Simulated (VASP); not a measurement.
# InSe: electron bands, by element

InSe, hexagonal, space group P6̄m2 (No. 187), with a = 4.022 Å and c = 18.981 Å. Calculated in VASP with the AM05 functional and spin–orbit coupling (5 × 5 × 1 k-points). The size of the dots shows how much of each state lies on each element, as shares of the weight projected on atoms.

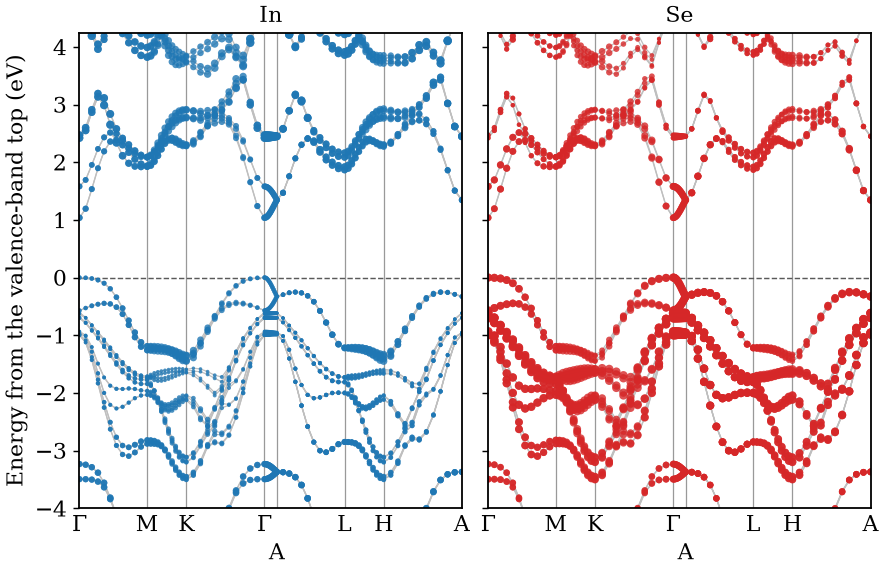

At the valence-band top, at Γ, 77 % of the weight lies on Se and 23 % on In. At the conduction-band bottom, at Γ, 52 % of the weight lies on Se and 48 % on In. Both band edges lie at Γ on this path. The smallest gap on the path, 1.04 eV, is a vertical one to within 0.01 eV. Gaps from AM05 tend to fall short of measured ones, often by a third or more.

The run (VASP, SCF and bands, AM05, spin-orbit, InSe, 8 atoms, k-mesh 5×5×1, cutoff 400 eV) took 10 min on 4 MPI ranks of Intel Xeon 6975P-C (Granite Rapids), shared host.
